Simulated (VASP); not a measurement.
## Which native defect does ZrC form most easily?

Aim: formation energies of the vacancies and antisites of ZrC, in the two limits of its composition. The start is a cell from a database of measured crystal structures.

Program: VASP 6.6.1. Level of theory: PBEsol; plane waves and PAW (Zr_sv, C), in the first sound run; inputs show where later runs differ. Results are calculated unless marked as measured.

The database entry behind the starting cell differs from later determinations by our own check (an axis about 0.7 % long against later determinations), so it need not match the best structure at ambient conditions.

## (1) The host crystal

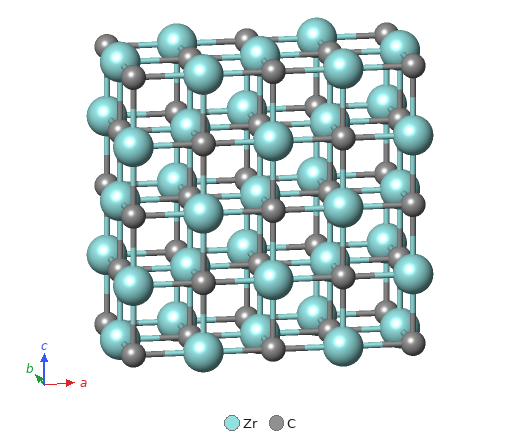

The starting structure, seen slightly off an axis (zirconium light teal, carbon grey). 2×1×2 cells are drawn. This picture shows the conventional cell, with its axes. Some periodic images of atoms are drawn too.

## (2) Relaxing the host crystal

The later steps need the crystal at this functional's own lattice; a raised cutoff keeps the stress reliable while the cell changes.

INCAR

```
SYSTEM = ZrC
PREC = Accurate
ENCUT = 520
EDIFF = 1E-06
NELM = 120
ISMEAR = 0
SIGMA = 0.05
LREAL = .FALSE.
ALGO = Normal
GGA = PS
NBANDS = 14
LASPH = .TRUE.
LORBIT = 11
LWAVE = .FALSE.
LCHARG = .FALSE.
KPAR = 8
IBRION = 2
NSW = 40
ISIF = 3
EDIFFG = -0.02
POTIM = 0.4
```

POSCAR

```
ZrC
1.0
    0.0000000000      2.3650000000      2.3650000000
    2.3650000000      0.0000000000      2.3650000000
    2.3650000000      2.3650000000      0.0000000000
Zr C
1 1
Direct
    0.5000000000      0.5000000000      0.5000000000
    0.0000000000      0.0000000000      0.0000000000
```

KPOINTS

```
Automatic mesh
0
Gamma
7 7 7
0 0 0
```

Potentials, in the order of the species: Zr_sv and C (PBE family, release 64).

On the command line:

```sh
> mpirun -np 8 vasp_std
```

The program printed:

```text
[banner, memory and clock lines left out]
running    8 mpi-ranks, on    1 nodes
 distrk:  each k-point on    1 cores,    8 groups
 distr:  one band on    1 cores,    1 groups

 POSCAR found type information on POSCAR ZrC
 POSCAR found :  2 types and       2 ions
|                                                                             |
|           W    W    AA    RRRRR   N    N  II  N    N   GGGG   !!!           |
|           W    W   A  A   R    R  NN   N  II  NN   N  G    G  !!!           |
|           W    W  A    A  R    R  N N  N  II  N N  N  G       !!!           |
|           W WW W  AAAAAA  RRRRR   N  N N  II  N  N N  G  GGG   !            |
|           WW  WW  A    A  R   R   N   NN  II  N   NN  G    G                |
|           W    W  A    A  R    R  N    N  II  N    N   GGGG   !!!           |
|                                                                             |
|     For optimal performance we recommend to set                             |
|       NCORE = 2 up to number-of-cores-per-socket                            |
|     NCORE specifies how many cores store one orbital (NPAR=cpu/NCORE).      |
|     This setting can greatly improve the performance of VASP for DFT.       |
|     The default, NCORE=1 might be grossly inefficient on modern             |
|     multi-core architectures or massively parallel machines. Do your        |
|     Unfortunately you need to use the default for GW and RPA                |
|     calculations (for HF NCORE is supported but not extensively tested      |
|     yet).                                                                   |
|                                                                             |

|                                                                             |
|               ----> ADVICE to this user running VASP <----                  |
|                                                                             |
|     You enforced a specific xc type in the INCAR file but a different       |
|     [... a line on the potential file left out ...]
|     I HOPE YOU KNOW WHAT YOU ARE DOING!                                     |
|                                                                             |

 LDA part: xc-table for (Slater+PW92), standard interpolation
 POSCAR, INCAR and KPOINTS ok, starting setup
 FFT: planning ... GRIDC
 FFT: planning ... GRID_SOFT
 FFT: planning ... GRID
 WAVECAR not read
 entering main loop
       N       E                     dE             d eps       ncg     rms          rms(c)
DAV:   1     0.102563974536E+03    0.10256E+03   -0.88805E+03   560   0.116E+03
DAV:   2    -0.170104866253E+02   -0.11957E+03   -0.11022E+03   704   0.302E+02
DAV:   3    -0.236630914652E+02   -0.66526E+01   -0.66073E+01   906   0.604E+01
DAV:   4    -0.237982623608E+02   -0.13517E+00   -0.13516E+00   666   0.642E+00
DAV:   5    -0.238008706098E+02   -0.26082E-02   -0.26081E-02   778   0.650E-01    0.200E+01
DAV:   6    -0.207101129131E+02    0.30908E+01   -0.72987E+00   664   0.233E+01    0.737E+00
DAV:   7    -0.205703390963E+02    0.13977E+00   -0.49381E-01   646   0.589E+00    0.615E+00
DAV:   8    -0.205666762006E+02    0.36629E-02   -0.30452E-01   638   0.436E+00    0.395E+00
DAV:   9    -0.205423266196E+02    0.24350E-01   -0.72211E-02   608   0.196E+00    0.421E-01
DAV:  10    -0.205427341959E+02   -0.40758E-03   -0.19088E-03   784   0.450E-01    0.372E-01
DAV:  11    -0.205425026914E+02    0.23150E-03   -0.78393E-04   632   0.220E-01    0.472E-02
DAV:  12    -0.205424993674E+02    0.33240E-05   -0.16555E-05   676   0.289E-02    0.762E-03
DAV:  13    -0.205424990798E+02    0.28764E-06   -0.60958E-07   478   0.621E-03
   1 F= -.20542499E+02 E0= -.20542087E+02  d E =-.205425E+02
 curvature:   0.00 expect dE= 0.000E+00 dE for cont linesearch  0.000E+00
 trial: gam= 0.00000 g(F)=  0.235E-59 g(S)=  0.107E+00 ort = 0.000E+00 (trialstep = 0.100E+01)
 search vector abs. value=  0.107E+00
 bond charge predicted
       N       E                     dE             d eps       ncg     rms          rms(c)
DAV:   1    -0.211700010517E+02   -0.62750E+00   -0.20572E+01   608   0.462E+01    0.108E+01
DAV:   2    -0.206045952901E+02    0.56541E+00   -0.10565E+00   622   0.119E+01    0.303E+00
DAV:   3    -0.205080642684E+02    0.96531E-01   -0.61068E-01   824   0.576E+00    0.119E+00
DAV:   4    -0.205217430334E+02   -0.13679E-01   -0.12959E-02   788   0.838E-01    0.806E-01
DAV:   5    -0.205340266063E+02   -0.12284E-01   -0.26048E-02   882   0.803E-01    0.127E-01
DAV:   6    -0.205340330998E+02   -0.64935E-05   -0.14829E-04   572   0.900E-02    0.130E-01
DAV:   7    -0.205340196406E+02    0.13459E-04   -0.30942E-05   832   0.540E-02    0.993E-02
DAV:   8    -0.205341339153E+02   -0.11427E-03   -0.75070E-05   934   0.801E-02    0.436E-02
DAV:   9    -0.205341350413E+02   -0.11260E-05   -0.18841E-06   492   0.122E-02    0.306E-02
DAV:  10    -0.205341364170E+02   -0.13757E-05   -0.74599E-07   340   0.109E-02    0.741E-03
DAV:  11    -0.205341367019E+02   -0.28496E-06   -0.12755E-07   304   0.406E-03
   2 F= -.20534137E+02 E0= -.20533744E+02  d E =0.836238E-02
 trial-energy change:    0.008362  1 .order    0.011515   -0.107075    0.130105
 step:   0.4713(harm=  0.4515)  dis= 0.00000  next Energy=   -20.568063 (dE=-0.256E-01)
 bond charge predicted
       N       E                     dE             d eps       ncg     rms          rms(c)
DAV:   1    -0.207353578608E+02   -0.20122E+00   -0.56303E+00   614   0.248E+01    0.560E+00
DAV:   2    -0.205920018074E+02    0.14336E+00   -0.38916E-01   686   0.706E+00    0.162E+00
DAV:   3    -0.205615311909E+02    0.30471E-01   -0.13743E-01   834   0.274E+00    0.414E-01
DAV:   4    -0.205648891824E+02   -0.33580E-02   -0.66652E-03   912   0.588E-01    0.439E-01
DAV:   5    -0.205677976951E+02   -0.29085E-02   -0.16897E-03   922   0.259E-01    0.104E-01
DAV:   6    -0.205684326731E+02   -0.63498E-03   -0.13361E-03   906   0.225E-01    0.382E-02
DAV:   7    -0.205684444715E+02   -0.11798E-04   -0.21629E-05   596   0.501E-02    0.546E-03
DAV:   8    -0.205684442963E+02    0.17523E-06   -0.18773E-06   770   0.108E-02
   3 F= -.20568444E+02 E0= -.20568051E+02  d E =-.259452E-01
 curvature:  -0.23 expect dE=-0.134E-05 dE for cont linesearch -0.134E-05
 trial: gam=-0.00740 g(F)=  0.957E-61 g(S)=  0.595E-05 ort = 0.798E-03 (trialstep = 0.894E+00)
 search vector abs. value=  0.430E-09
 reached required accuracy - stopping structural energy minimisation
```

The job ended after 9.2 s (8 MPI ranks of AMD EPYC 7R43, shared host; peak memory 1.2 GiB).

Lines that name or quote the potential files are left out of all logs, and their timing lines are given in words.

OUTCAR, selected parts (step 2):

```text
ion  position               nearest neighbor table
   1  0.500  0.500  0.500-   2 2.37   2 2.37   2 2.37   2 2.37   2 2.37   2 2.37
   2  0.000  0.000  0.000-   1 2.37   1 2.37   1 2.37   1 2.37   1 2.37   1 2.37

  LATTYP: Found a face centered cubic cell.
 ALAT       =     4.7300000000

 Subroutine GETGRP returns: Found 48 space group operations
 (whereof 48 operations were pure point group operations)

The static configuration has the point symmetry O_h .

 Found     20 irreducible k-points:

   k-points           NKPTS =     20   k-points in BZ     NKDIM =     20   number of bands    NBANDS=     14

   dimension x,y,z NGX =    28 NGY =   28 NGZ =   28
   dimension x,y,z NGXF=    56 NGYF=   56 NGZF=   56

   ENCUT  =  520.0 eV  38.22 Ry    6.18 a.u.   6.22  6.22  6.22*2*pi/ulx,y,z

   NELECT =      16.0000    total number of electrons

 k-points in reciprocal lattice and weights: Automatic mesh
   0.00000000  0.00000000  0.00000000       0.003
   0.14285714  0.00000000  0.00000000       0.023
   0.28571429  0.00000000  0.00000000       0.023
   0.42857143  0.00000000  0.00000000       0.023
   0.14285714  0.14285714  0.00000000       0.017
   0.28571429  0.14285714  0.00000000       0.070
   0.42857143  0.14285714  0.00000000       0.070
  -0.42857143  0.14285714  0.00000000       0.070
  -0.28571429  0.14285714  0.00000000       0.070
[...]
-0.42857143  0.42857143  0.14285714       0.070
  -0.28571429  0.42857143  0.14285714       0.070

 average (electrostatic) potential at core
       1 -72.7354       2 -44.0326

 E-fermi :   9.6909

 k-point     1 :       0.0000    0.0000    0.0000
  band No.  band energies     occupation
      1     -38.1960      2.00000
      2     -15.9245      2.00000
      3     -15.9245      2.00000
      4     -15.9245      2.00000
      5      -1.6361      2.00000
      6      10.6676      0.00000
      7      10.6676      0.00000
      8      10.6676      0.00000
      9      10.7696      0.00000
     10      10.7696      0.00000
    ...

 k-point     2 :       0.1429    0.0000    0.0000
  band No.  band energies     occupation
    ...
      4     -15.9407      2.00000
      5      -1.1673      2.00000
      6       8.6368      2.00000
      7       9.0805      2.00000
      8       9.0805      2.00000
      9      11.4003      0.00000
     10      11.4003      0.00000
     11      11.8804      0.00000
     12      14.4977      0.00000
     13      14.4977      0.00000
    ...

 k-point     3 :       0.2857    0.0000    0.0000
  band No.  band energies     occupation
    ...
      4     -15.9768      2.00000
      5       0.0086      2.00000
      6       6.3827      2.00000
      7       7.5898      2.00000
      8       7.5898      2.00000
      9      12.6545      0.00000
     10      12.6545      0.00000
     11      12.7901      0.00000
     12      17.3497      0.00000
     13      17.3497      0.00000
    ...

  Total       -0.0101363     -0.0101363     -0.0101363     -0.0000000     -0.0000000      0.0000000
  in kB       -0.6372080     -0.6372080     -0.6372080     -0.0000000     -0.0000000      0.0000000
  external PRESSURE =      -0.6372080 kB  Pullay stress =       0.0000000 kB

  energy-cutoff  :      520.00
  volume of cell :       25.49
      direct lattice vectors                 reciprocal lattice vectors
     0.000000000  2.335746446  2.335746446    -0.214064331  0.214064331  0.214064331
     2.335746446  0.000000000  2.335746446     0.214064331 -0.214064331  0.214064331
     2.335746446  2.335746446  0.000000000     0.214064331  0.214064331 -0.214064331

 POSITION                                       TOTAL-FORCE (eV/Angst)
 -----------------------------------------------------------------------------------
      2.33575      2.33575      2.33575         0.000000      0.000000     -0.000000
      0.00000      0.00000      0.00000         0.000000     -0.000000      0.000000
 -----------------------------------------------------------------------------------
    total drift:                                0.000000      0.000000      0.000000

  FREE ENERGIE OF THE ION-ELECTRON SYSTEM (eV)
  ---------------------------------------------------
  free  energy   TOTEN  =       -20.5684442963 eV

  energy  without entropy=      -20.5676577603  energy(sigma->0) =      -20.56805103

 reached required accuracy - stopping structural energy minimisation

 total charge
# of ion       s       p       d       tot
------------------------------------------
    1        2.180   6.045   1.665   9.890
    2        0.882   1.472   0.000   2.353
--------------------------------------------------
tot          3.062   7.517   1.665  12.244

[... 3 further parts left out ...]
```

The k-mesh is coarse for a metal. The PAW data sets were made with PBE, which is usual practice but a small mismatch for other functionals. The run keeps the 48 symmetry operations of its start, so it cannot find a distortion of lower symmetry.

Step by step:

```csv
step,energy less that of the first step (eV),largest force (eV/Å),pressure (GPa),volume (Å³)
1,0.0000,0.0000,-8.24,26.46
2,0.0084,0.0000,10.84,24.43
3,-0.0259,0.0000,-0.06,25.49
```

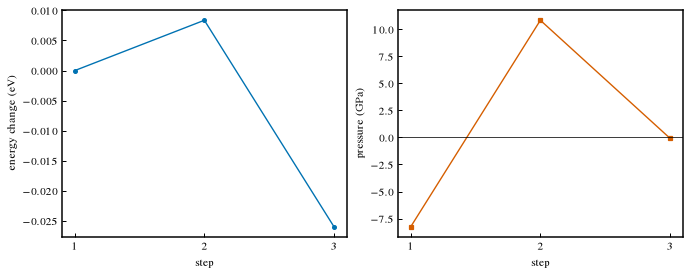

Energy and pressure along the relaxation.

```csv
"conventional cell, symmetrised",before,after,change
a (Å),4.730,4.671,-1.2 %
b (Å),4.730,4.671,-1.2 %
c (Å),4.730,4.671,-1.2 %
volume (Å³/atom),13.23,12.74,-3.7 %
```

Final coordinates:

```xyz
2
Lattice="0.0000 2.3357 2.3357 2.3357 0.0000 2.3357 2.3357 2.3357 0.0000" Properties=species:S:1:pos:R:3 pbc="T T T"
Zr    2.3357    2.3357    2.3357
C     0.0000    0.0000    0.0000
```

Numbers from this step:

```
electronic cycles       : 32
electrons               : 16
free energy (TOTEN)     : -20.57 eV
energy at zero smearing : -20.57 eV
Fermi energy            : 9.691 eV
metallic                : yes
```

The run ended after 3 ionic steps, 0.026 eV below its first step, once forces and stress met EDIFFG = -0.02.

(Part 1 of 6 ends here.)

[Lines on the potential files, build, host, timing and source positions are cut from VASP's logs without a mark.]

[Logs are printed without paths, hosts, clocks, repeated set-up lines and the standing remarks that a program may print on its own settings, such as how far it seeks lower states.]

[Hosts, paths, dates, database ids (printed as entryN), source tags and the programs' standing remarks are cut or masked in the printed files.]

[Runs that stopped without an error message from VASP are left out.]

[In band tables of VASP the shares of atoms and orbitals are scaled to a sum of 1 inside the atoms' spheres.]
